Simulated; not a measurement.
## CaO (Lime, Fm-3m): free strain along [010] against strain, fitted and tested on a withheld row

System: CaO (Lime, Fm-3m), 1 O and 1 Ca in the cell. From the study “CaO (Lime, Fm-3m): modes against uniaxial strain along [001]”.

Method: DFT PBE, scalar-relativistic, plane waves, PAW; PAW set soft_1. Settings shared by all rows: cutoff 420 eV, 8×8×8 k-mesh. Only the zone centre was solved, so an instability at another wavevector cannot show here.

Stress is positive in compression; energies are extrapolated to zero smearing, and E0 is that at rest; the edges not held and the atoms are relaxed in each cell.

The table, with one value held back:

```
strain (%)  free strain along [010] (%)
        -4                        0.976
        -3                        0.715
        -2                        0.464
        -1                        0.225
         0                        0.000
         1                            ?
         2                       -0.426
         3                       -0.623
         4                       -0.811
```

What free strain along [010] should the row at strain = 1 % hold? Fit a suitable law to the other rows.

**Law.** A free edge answers a strain in proportion at first, so a cubic holds the ratio and its change. In symbols, y = c0 + c1 x + c2 x² + c3 x³, both in %, with free strain along [010] in %.

**Fit.** Least squares on 8 rows gives c0 = -0.0014925, c1 = -0.22219, c2 = 0.0052486 and c3 = -7.6071e-5.

```
strain (%)  computed      fit  computed − fit
        -4     0.976   0.9761         -0.0001
        -3     0.715   0.7144          0.0006
        -2     0.464   0.4645         -0.0005
        -1     0.225   0.2260         -0.0010
         0     0.000  -0.0015          0.0015
         2    -0.426  -0.4255         -0.0005
         3    -0.623  -0.6229         -0.0001
         4    -0.811  -0.8111          0.0001
```

At zero strain the ratio is −c1 = 0.222, the Poisson ratio for this pair of directions.

**Prediction.** At strain = 1 % the law predicts -0.2185 %. The computed value is -0.219 %, within one unit of its last digit of the prediction. The row lies between fitted rows, so this is an interpolation. The miss is of the size of the rounding of the printed values.

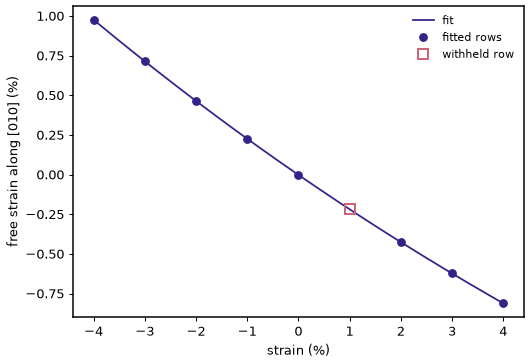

The rows, the fitted law and the withheld row.

Wall times in the study that this comes from, which may hold more runs than are used here (PBE, CaO, 2 atoms, k-mesh 8×8×8, cutoff 420 eV), all on 4 threads of Arm Neoverse V1, shared host:

| run | runs | wall time |
| --- | --- | --- |
| cell relaxation | 10 | 0.95 to 2.8 s each |
| DFPT phonons | 9 | 7.4 to 18 s each |

[Logs are printed without paths, hosts, clocks, repeated set-up lines and the standing remarks that a program may print on its own settings, such as how far it seeks lower states.]

[Hosts, paths, dates, database ids (printed as entryN), source tags and the programs' standing remarks are cut or masked in the printed files.]
